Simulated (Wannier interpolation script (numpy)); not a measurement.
# Spin Hall conductivity of CaHg by two programs

CaHg in the cubic space group Pm3̄m, a = 3.755 Å. The same cell went through two programs with PBE and spin–orbit coupling: the unnamed code with norm-conserving potentials and a cutoff of 740 eV, Quantum ESPRESSO with norm-conserving potentials and 789 eV. Both sets of Wannier functions (4 × 4 × 4 k-points) were summed by one script, so the plot compares the states and their Wannier functions, not the sum. Here σ^z_xy means spin along z carried along x by a field along y, in units of (ħ/e) S/cm; papers that use ħ/2e print twice the number.

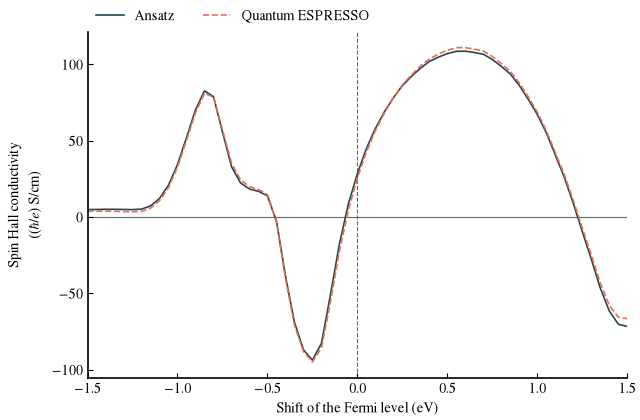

At the Fermi level the spin Hall conductivity σ^z_xy is 29 with the unnamed code and 26 (ħ/e) S/cm with Quantum ESPRESSO. Over the range shown the curves lie at most 5 (ħ/e) S/cm apart, at +1.50 eV, or 5 % of the largest value. The sum holds the intrinsic contribution only, without scattering. Whether CaHg takes this structure at room conditions isn't tested here.

Values given without a source come from calculations.

Measured cost of this study's runs, whether or not they are used above (PBE, spin-orbit, CaHg, 2 atoms), on shared hosts:

| program | run | k-mesh | cutoff | hardware | wall time |
| --- | --- | --- | --- | --- | --- |
| Wannier interpolation script | sums over meshes up to 68×68×68 | 4×4×4 | 740 eV | 2 threads of Arm Neoverse V2 | 35 s |
| Quantum ESPRESSO's pw.x | SCF | 6×6×6 | 789.1 eV | 2 MPI ranks of Arm Neoverse V2 | 41 s |
| Quantum ESPRESSO's pw.x | states at fixed density | 4×4×4 | 789.1 eV | 2 MPI ranks of Arm Neoverse V2 | 3.4 min |
| Wannier interpolation script | sums over meshes up to 68×68×68 | 4×4×4 | 789.1 eV | 2 threads of Arm Neoverse V2 | 30 s |

Each time is that of one step. Some steps read the files of earlier runs, which need not all be listed here.
